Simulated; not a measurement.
# Cost against accuracy in the optics of BiS (model structure), part 2 of 2

How far do the settings move the optical read-outs of BiS (model structure)? The cell was made here by substitution or stacking, whether or not such a phase is known.

DFT, PBE, plane-wave PAW, default files, scalar-relativistic, independent-particle optical response without local fields.

So far. Step 5 (Biaxial strain, x -4.0 %, y -4.0 %): The strongest peak goes from 3.33 to 2.86 eV, at about the same cost.

### Step 7. Settings drawn wide

A run with unusual but legal settings.

The input, input.yaml:

```yaml
crystal:
  lattice:
    - [3.9946976039, -0.0795857477, 0.0]
    - [0.1185929494, 3.9937299045, 0.0]
    - [0.0, 0.0, 18.49]
  atoms:
    - { symbol: Bi, position: [-0.0073671738, -0.0073671738, 0.5943283071], spin: -1.0 }
    - { symbol: Bi, position: [0.4519250838, 0.4519250838, 0.4056716929], spin: 0.5 }
    - { symbol: S, position: [0.9883551868, 0.9883551868, 0.432198063], spin: 0.5 }
    - { symbol: S, position: [0.4562027232, 0.4562027232, 0.567801937], spin: 0.5 }
kpoints:
  mp_grid: { grid: [9, 9, 1] }
scf:
  occupations: { method: fermi_dirac, width: 0.1 }
hamiltonian:
  xc: pbe
  pseudopotentials: { kind: paw }
output:
  optics:
    e_range: [0, 10]
    de: 0.05
    sigma: 0.1
    drude_damping: 0.1
    nscf_kmesh: { grid: [16, 16, 1] }
    bands: { spectra_wanted_up_to: 10 }
basis:
  xc_grid: 3
magnetization:
  spin_polarized: true
```

The run is started by

```
$ dft run input.yaml --threads 4 --pin off --max-ram 8192MiB --backend cpu --events-out ev --progress --plain --runs-dir out
```

Numbers of over 12 decimals in the logs are rounded to 6 here.

Output:

```text
Engine: dft, x86_64-unknown-linux-gnu
Pseudopotentials: kind: paw
Pseudopotential: Bi, paw, valence charge 15, recommended cutoff 420 eV (normal), Bi.paw
Pseudopotential: S, paw, valence charge 6, recommended cutoff 420 eV (normal), S.paw
Functional definition: PBE
  parameter kappa = 0.804
  parameter beta = 0.066725
  exchange = pbe_x(kappa = kappa, mu = beta*pi^2/3)
  correlation = pbe_c(beta = beta)
Crystal: 4 atoms, lattice volume = 295.159 Å³
Basis set: ecut = 420 eV, 5785 PW (Γ), exchange–correlation on 81×81×375 points (27 copies of the dense FFT grid, shifted against one another)
Bands: 27, of which v1, the nominal top of the filled ones, is band 21 counted from 1 (20 counted from 0)
Symmetry: 2 space group operations
Space group: Cm (ITA 8), of the structure as read, at distance tolerance 6.7e-5 Å
Magnetic group: BNS 8.32 (UNI 39), of the structure as read, at distance tolerance 6.7e-5 Å
k-points: 25 of 81 (time reversal used)
Non-local potential: Bi, projectors of the file, l = 0: 2, l = 1: 2, l = 2: 2, l = 3: 2
Non-local potential: S, projectors of the file, l = 0: 2, l = 1: 2, l = 2: 2
PAW form: soft (Blöchl's): semilocal exchange-correlation on the pseudo side does not see the compensation charge
PAW one-centre angular grid: Bi, 590 points (default); XC on 64 Gauss nodes
PAW one-centre angular grid: S, 110 points (default); XC on 64 Gauss nodes
Initial density: superposition of atomic densities (neutral atoms: chi_scale 0, normalization atom)
Starting moments: Σ|m| = 2.5 μB on 4 of 4 sites
Initial wavefunctions: pseudopotential atomic-orbital guess
Functional: x = pbe(κ = 0.804, μ = 0.219515), c = pbe(β = 0.066725)
SCF iter   1: F=—  HF=-26597.861026 eV  |F-HF|=—  |Δ(HF+E_count)|=         —  Δρ=1.98e-2 (↑1.43e-2 ↓1.98e-2)  dr2=3.10e0  dr2_m=5.32e-1  M=0.055 μB ∫|m|=0.379 μB  β_m=0.30  ethr=3.10e-3  ⟨swp⟩=8.9  Hψ=7293  notcnv=0
preconditioner: auto → LDOS  [metal: Δε(μ)=0.030 eV  Ē_g=9.169 eV  σ=0.100 eV  W_gap=0.07  n_scr=38 (ndim 8)  ℏωp=10.1 eV  f_vac=0.585  D(μ)=1.98/eV (n_scr^D=6)]
spin=Collinear: LDOS preconditioning applied to the charge; magnetization (m = ρ↑ − ρ↓) channel mixes plain (no charge-response kernel on spin).
SCF iter   2: F=—  HF=-26597.476125 eV  |F-HF|=—  |Δ(HF+E_count)|=   3.85e-1  Δρ=1.36e-2 (↑1.01e-2 ↓1.36e-2)  dr2=1.30e0  dr2_m=2.70e-1  M=0.036 μB ∫|m|=0.307 μB  β_m=0.30  ethr=3.10e-3  ⟨swp⟩=2.0  Hψ=1958  notcnv=0
SCF iter   3: F=—  HF=-26597.218585 eV  |F-HF|=—  |Δ(HF+E_count)|=   2.58e-1  Δρ=7.69e-3 (↑7.69e-3 ↓6.98e-3)  dr2=2.67e-2  dr2_m=1.37e-1  M=0.024 μB ∫|m|=0.247 μB  β_m=0.30  ethr=3.09e-3  ⟨swp⟩=3.1  Hψ=2496  notcnv=0
[...]
SCF iter  15: F=—  HF=-26597.284246 eV  |F-HF|=—  |Δ(HF+E_count)|=   1.67e-9  Δρ=1.28e-7 (↑1.21e-7 ↓1.28e-7)  dr2=6.10e-11  dr2_m=3.18e-11  M=0.000 μB ∫|m|=0.000 μB  β_m=0.90  ethr=2.56e-12  ⟨swp⟩=3.0  Hψ=2949  notcnv=0
SCF iter  16: F=-26597.284246 eV  HF=-26597.284246 eV  |F-HF|=0.00e0  |Δ(HF+E_count)|=  2.07e-10  Δρ=3.62e-8 (↑3.62e-8 ↓3.35e-8)  dr2=7.95e-12  dr2_m=2.07e-12  M=0.000 μB ∫|m|=0.000 μB  ethr=1.00e-12  ⟨swp⟩=2.4  Hψ=4549  notcnv=0
SCF 1 converged in 16 iterations: F = -26597.284246 eV  dr2 = 7.95e-12
[...]
WARN: the starting moments were not kept: the SCF closed with an absolute magnetisation of 4.3e-6 μB, where they sum to 2.5 μB in size (4 sites). That is at most 0.1 of that sum. Measured as dr2_m measures the in/out step, that magnetisation stands 9.2e-13 eV from none, at or under the dr2_threshold of 1.0e-11 eV: it is no larger than a step whose dr2_m would equal this threshold. The system may hold no moment; this  [...]
NSCF: frozen V_eff on 73 k-points
WARN: output.optics: on 3 of the rows wanted, those up to 10.000 eV, the energy-loss function is not bounded in the bands left out, and is left empty along some axis. In full: what the bands over the 75 summed would add to eps1, eps2 and the energy-loss function is held between a lower and an upper bound (7 Lanczos steps). eps1, eps2 and their loss function (loss_summed_bands) are given on every row as the summed ban [...]
SCF converged after 16 iterations
Magnetization: 0.0000 μB (21.0000 up, 21.0000 down)
Absolute magnetization: 0.0000 μB (∫|ρ↑−ρ↓|, with the PAW one-centre terms)
Spin contamination: 0.0000 ħ² per cell (⟨S²⟩ above its minimum at these occupations)
Per-site moments (μB) at R_I (Å): [(1.0767518407371411e-7, 1.104451), (8.241139255624226e-7, 1.104451), (-3.706111669759453e-7, 1.104451), (-1.0849035088265222e-7, 1.104451)]
Free energy (F): -26597.284246 eV
Harris-Foulkes:  -26597.284246 eV  (|F-HF|=0.00e0)
Internal energy: -26597.225132 eV  (E = F + TS)
E sigma→0 (E₀):  -26597.254689 eV
Entropy (-TS):   -0.059115 eV (-14.779 meV/atom)
Fermi energy:    0.976209 eV
--- Per-component energies (eV) ---
  E_band       = -576.499482
  E_kinetic    = 813.118658
  E_local      = -17650.123426  (includes V_loc(G=0)·N_el)
  E_nonlocal   = 1179.968839
  E_hartree    = 8061.880816
  E_xc         = -495.560048
  E_vxc        = -461.360628  (∫ρ·V_xc dr)
  E_paw        = -22526.336851  (= ΣΔE_a)
  E_vpaw       = -581.863668  (= ΣTr[D̂ρ^β])
  E_aug_tail   = -0.000868  (compensation charges beyond the density's cutoff)
  E_ewald      = 4019.827750
  E_smearing   = -0.059115  (= −TS)
  E_closure    = 0.000000  (closes the sum)
  Σ components = -26597.284246   (vs F -26597.284246, Δ=0.00e0)
--- Band table (eV; the first three rows and the last of 50) ---
  k-point 0 ↑: bands = [... 17 lower, -2.7386, -2.7260, -0.9886, -0.1145, 2.3512, 3.2428, 4.1849, 4.2176, ... 2 higher]
  k-point 1 ↑: bands = [... 17 lower, -2.6377, -2.4363, -0.9904, -0.1095, 2.2808, 3.1255, 3.5290, 4.0348, ... 2 higher]
  k-point 2 ↑: bands = [... 17 lower, -2.3736, -1.8375, -1.2246, 0.1054, 1.6820, 2.7431, 2.8314, 3.1062, ... 2 higher]
  k-point 24 ↓: bands = [... 17 lower, -4.2252, -2.4506, -2.2528, 1.5062, 1.7658, 3.4416, 3.6812, 3.9272, ... 2 higher]
```

Wall time 7.6 min (4 threads of AMD EPYC 7R43, shared host); peak memory 3.5 GiB.

The run was cut off at the time limit after its SCF cycle had converged; no result of it is taken.

### Step 8. Coarser mesh, 6×6×1

The spectrum is a sum over the zone, so the mesh is the first thing to converge.

The input, input.yaml:

```yaml
crystal:
  lattice:
    - [3.9946976039, -0.0795857477, 0.0]
    - [0.1185929494, 3.9937299045, 0.0]
    - [0.0, 0.0, 18.49]
  atoms:
    - { symbol: Bi, position: [-0.0073671738, -0.0073671738, 0.5943283071] }
    - { symbol: Bi, position: [0.4519250838, 0.4519250838, 0.4056716929] }
    - { symbol: S, position: [0.9883551868, 0.9883551868, 0.432198063] }
    - { symbol: S, position: [0.4562027232, 0.4562027232, 0.567801937] }
kpoints:
  mp_grid: { grid: [9, 9, 1] }
scf:
  occupations: { method: fermi_dirac, width: 0.1 }
hamiltonian:
  xc: pbe
  pseudopotentials: { kind: paw }
output:
  optics:
    e_range: [0, 10]
    de: 0.05
    sigma: 0.1
    drude_damping: 0.1
    nscf_kmesh: { grid: [6, 6, 1] }
    bands: { spectra_wanted_up_to: 10 }
```

Output:

```text
[...]
Crystal: 4 atoms, lattice volume = 295.159 Å³
Basis set: ecut = 420 eV, 5785 PW (Γ)
Bands: 26, of which v1, the nominal top of the filled ones, is band 21 counted from 1 (20 counted from 0)
[...]
k-points: 25 of 81
[...]
SCF 1 converged in 10 iterations: F = -26597.284230 eV  dr2 = 2.15e-12
[...]
SCF converged after 10 iterations
Free energy (F): -26597.284230 eV
[...]
Fermi energy:    0.976170 eV
[...]
(head of the table of spectra)
# intraband_term = drude
# n_periodic_directions = 2
[...]
# eps1_interband_at_0_completed(xx yy zz) = 57.969049 58.891976 7.324850
# k_sum = mesh_cells
# eps2_relative_error = 0.0031
# drude_weight_relative_error = 0.0100
# eps1_interband_at_0_relative_error = 0.0138
# f_sum_interband_n_eff(xx yy zz) = 25.528020 25.524205 26.643681
# f_sum_interband_n_eff_momentum_only(xx yy zz) = 22.524373 22.518279 23.569715
# fermi_ev = 0.949793
# fermi_mp_grid = 6 6 1
# fermi_mp_shift = 0 0 0
# occupation_method = fermi_dirac
# smearing_width_ev = 1e-1
# drude_damping_ev = 1e-1
[...]
# drude_plasma_energy_ev(xx yy zz) = 2.454754 2.457453 0.000000
# f_sum_intraband_n_eff(xx yy zz) = 1.289905 1.292743 0.000000
# f_sum_n_eff(xx yy zz) = 26.817925 26.816948 26.643681 of n_electrons = 42.000000
```

Run time: 51 s. Hardware: 4 threads; peak memory 1.4 GiB; 2.9 min of CPU time.

This step gave:

| Quantity | Value |
| --- | --- |
| strongest absorbance peak | 3.329 eV |
| peak absorbance | 20.62 % |
| bands summed | 75 |
| spectra valid up to | 16.59 eV |
| program's estimate of the k-sum error in Im epsilon | 0.31 % |
| electrons in the f-sum | 26.82 |

The absorbance of the free sheet has structure finer than the step of the table below, so its rows give means over 0.5 eV, whole bins alone (the curve runs from 0.3 to 10 eV). Peaks (eV: height): base run 1.10: 16.3, 3.35: 20.5, 5.70: 12.3, 8.60: 11.6; coarser mesh, 6×6×1 1.10: 16.3, 3.35: 20.5, 5.70: 12.3, 8.60: 11.6.

The runs together. The absorbance of the free sheet by photon energy; means over each step:

```csv
photon energy (eV),base run (%),"coarser mesh, 6×6×1 (%)"
1.0,14.3,14.3
1.5,7.44,7.45
2.0,4.30,4.32
2.5,12.8,12.8
3.0,18.8,18.8
3.5,17.7,17.7
4.0,12.0,12.1
4.5,8.72,8.73
5.0,7.70,7.71
5.5,9.46,9.46
6.0,9.14,9.15
6.5,6.59,6.59
7.0,5.89,5.89
7.5,5.49,5.49
8.0,6.57,6.57
8.5,9.55,9.55
9.0,7.96,7.97
9.5,6.89,6.89
```

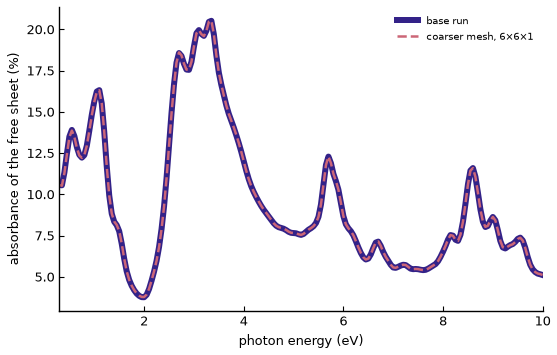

Absorbance of the free sheet against photon energy.

The strongest peak stays at 3.33 eV, in 37 % of the base run's time.

### Step 9. Cost and result

Missteps, static runs and runs along another axis are left out of this table.

Times are for 4 threads of AMD EPYC 7R43, shared host. The runs compared:

```csv
no.,run,strongest absorbance peak (eV),time,memory (GiB)
1,spectrum,3.329,2.3 min,2.4
2,"biaxial strain, x -4.0 %, y -4.0 %",2.855,1.9 min,2.1
3,"coarser mesh, 6×6×1",3.329,51 s,1.4
```

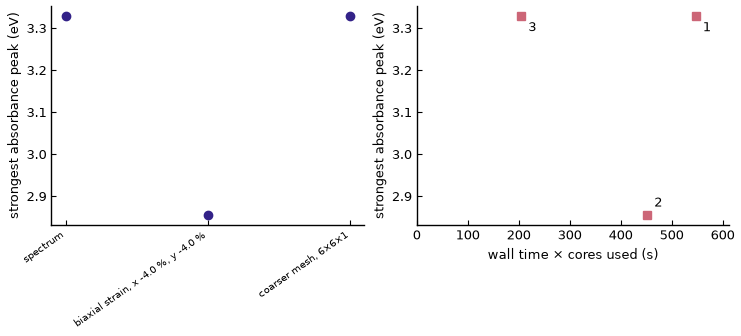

The series as plots; the last panel sets the first result against cost, with the runs numbered as in the table.

### Step 10. What came out

- strongest absorbance peak: 3.33 eV
- peak absorbance: 20.6 %

In words: In the base run the highest peak of the absorbance, the carriers’ rise at the lowest energies apart, is 20.6 % of normally incident light, at 3.33 eV (E ∥ x, up to 10 eV). The carriers' damping of 0.1 eV is typed, not computed; it shapes the response at the lowest energies. Spin-orbit coupling is left out of the base run although heavy atoms are present. In the base run the cell is 18.5 Å high, and the in-plane polarisability is (ε − 1) times that height over 4π; a run in another cell uses its own height. The Fermi-Dirac width of 0.1 eV acts as an electron temperature of 1200 K in the carriers' term. Besides steps told in other documents, this task had 2 steps that ran out of time; those not told in a step above aren't shown.

[Logs are printed without paths, hosts, clocks, repeated set-up lines and the standing remarks that a program may print on its own settings, such as how far it seeks lower states.]

[Hosts, paths, dates, database ids (printed as entryN), source tags and the programs' standing remarks are cut or masked in the printed files.]
